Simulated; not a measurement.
# V_O in MgO by PBEsol and PBE0

An O vacancy (V_O) in MgO (Fm3̄m), in a supercell of 216 atoms, run with PBEsol and with PBE0, the first with 2 × 2 × 2 k-points, the second with the zone centre alone. Chemical potentials are those of the pure elements in each functional. For O this is the O-rich limit, where the defect costs the most; other conditions shift all charge states alike. Each panel has its own valence edge at zero. The table lists the levels that lie inside the gap in both.

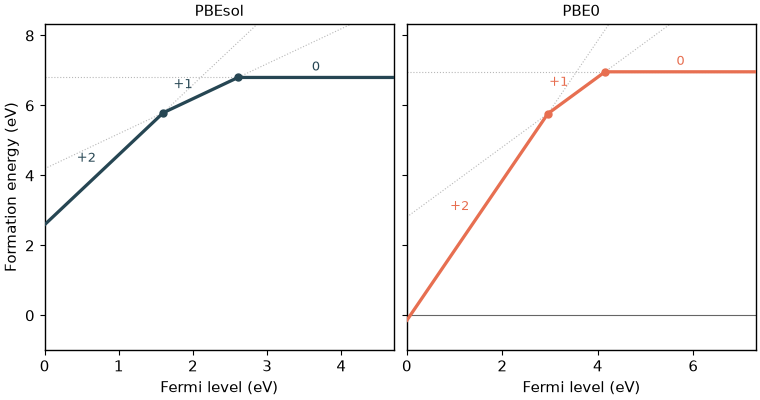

| level above the valence edge (eV) | PBEsol | PBE0 |
| --- | --- | --- |
| ε(+2/+1) | 1.60 | 2.95 |
| ε(+1/0) | 2.61 | 4.15 |
| gap | 4.70 | 7.31 |

The gap opens from 4.70 eV in PBEsol to 7.31 eV in PBE0. Through the gap the lowest state goes +2 → +1 → 0 in both. Of the levels inside both gaps, counted from each one's valence edge, ε(+1/0) moves the most, up by 1.54 eV. The k-points differ too, so differences of a tenth of an eV needn't come from the functional. Charge states from +2 to 0 were run. Where a line runs below zero the crystal would take up the defect until the Fermi level has moved. Dotted lines continue the other charge states.

Unless a measurement is named, the values are calculated.

Wall times in the study that this comes from, which may hold more runs than are used here, on shared hosts:

| run | level | formula | atoms | charge | k-mesh | cutoff | hardware | runs | wall time |
| --- | --- | --- | --- | --- | --- | --- | --- | --- | --- |
| cell relaxation | PBE0 | MgO | 2 | 0 | 8×8×8 | 420 eV | 10 threads of AMD EPYC 7R13 (Zen 3) | 1 | 9 s |
| DFPT phonons | PBEsol | MgO | 2 | 0 | 10×10×10 | 420 eV | 10 threads of AMD EPYC 7R13 (Zen 3) | 1 | 1.7 s |
| SCF | PBEsol | MgO | 2 | 0 | 11×11×11 | 420 eV | 10 threads of AMD EPYC 7R13 (Zen 3) | 1 | 0.25 s |
| SCF | PBEsol | MgO | 216 | 0 | 1×1×1 | 420 eV | 1 × NVIDIA H100 80GB HBM3 with 10 threads of AMD EPYC 7R13 (Zen 3) | 1 | 2.6 s |
| relaxation of atoms | PBEsol | Mg108O107 | 215 | 0 to +2 | 1×1×1 | 420 eV | 1 × NVIDIA H100 80GB HBM3 with 10 threads of AMD EPYC 7R13 (Zen 3) | 2 | 12 to 15 s each |
| relaxation of atoms | PBEsol, spin-polarised | Mg108O107 | 215 | +1 | 1×1×1 | 420 eV | 1 × NVIDIA H100 80GB HBM3 with 10 threads of AMD EPYC 7R13 (Zen 3) | 1 | 17 s |
| SCF, from a saved state | PBEsol | Mg108O107 | 215 | 0 to +2 | 2×2×2 | 420 eV | 1 × NVIDIA H100 80GB HBM3 with 10 threads of AMD EPYC 7R13 (Zen 3) | 2 | 23 s each |
| SCF and fields at the nuclei, from a saved state | PBEsol, spin-polarised | Mg108O107 | 215 | +1 | 2×2×2 | 420 eV | 1 × NVIDIA H100 80GB HBM3 with 10 threads of AMD EPYC 7R13 (Zen 3) | 1 | 14 s |
| SCF and bands | PBEsol | MgO | 8 | 0 | 6×6×6 | 420 eV | 10 threads of AMD EPYC 7R13 (Zen 3) | 1 | 1.1 s |
| place-levels (post-processing) | PBEsol | Mg108O107 | 215 | 0 | – | – | 10 threads of AMD EPYC 7R13 (Zen 3) | 1 | 0.48 s |
| relaxation of atoms, from a saved state | PBE0 | Mg108O107 | 215 | 0 to +2 | 1×1×1 | 420 eV | 1 × NVIDIA H100 80GB HBM3 with 10 threads of AMD EPYC 7R13 (Zen 3) | 2 | 27 to 36 s each |
| relaxation of atoms, from a saved state | PBE0, spin-polarised | Mg108O107 | 215 | +1 | 1×1×1 | 420 eV | 1 × NVIDIA H100 80GB HBM3 with 10 threads of AMD EPYC 7R13 (Zen 3) | 1 | 77 s |
| SCF, from a saved state | PBE0 | Mg108O107 | 215 | 0 to +2 | 1×1×1 | 420 eV | 1 × NVIDIA H100 80GB HBM3 with 10 threads of AMD EPYC 7R13 (Zen 3) | 2 | 19 to 28 s each |
| SCF and fields at the nuclei, from a saved state | PBE0, spin-polarised | Mg108O107 | 215 | +1 | 1×1×1 | 420 eV | 1 × NVIDIA H100 80GB HBM3 with 10 threads of AMD EPYC 7R13 (Zen 3) | 1 | 43 s |
| SCF and bands | PBE0 | MgO | 8 | 0 | 3×3×3 | 420 eV | 1 × NVIDIA H100 80GB HBM3 with 10 threads of AMD EPYC 7R13 (Zen 3) | 1 | 11 s |
| place-levels (post-processing) | PBE0 | Mg108O107 | 215 | 0 | – | – | 10 threads of AMD EPYC 7R13 (Zen 3) | 1 | 0.49 s |

Each time is that of one step. Some steps read the files of earlier runs, which need not all be listed here.
